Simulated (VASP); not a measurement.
# Band structure of CsI, by element

CsI, cubic, space group Pm3̄m (No. 221), a = 4.567 Å. An r²SCAN calculation by VASP (a plane-wave cutoff of 350 eV and 6 × 6 × 6 k-points). The size of the dots shows how much of each state lies on each element, as shares of the weight projected on atoms.

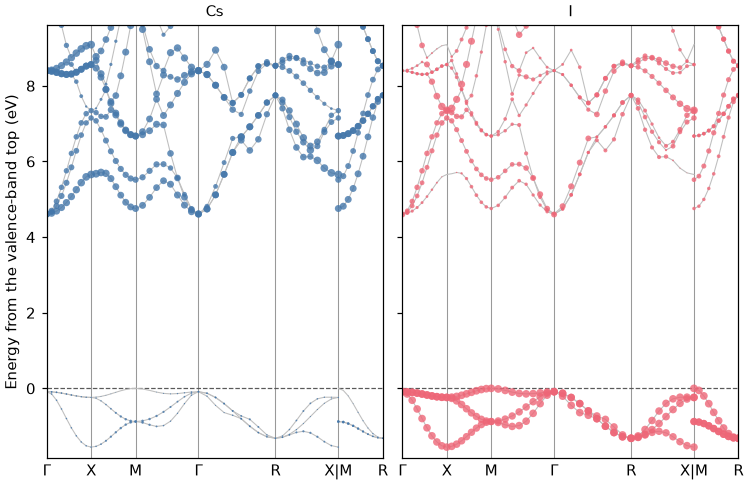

At the valence-band top, at M, nearly all of the weight lies on I. At the conduction-band bottom, at Γ, 59 % of the weight lies on I and 41 % on Cs. Along this path the valence-band top lies at M and the conduction-band bottom at Γ. That makes an indirect gap of 4.60 eV. Vertical transitions start at 4.69 eV, at Γ. No spin–orbit coupling is included, which for I changes the bands noticeably.

Run time: 50 s on 4 MPI ranks of AMD EPYC 7R43 (Zen 3), shared host (VASP, SCF and bands, r2SCAN, CsI, 2 atoms, k-mesh 6×6×6, cutoff 350 eV).
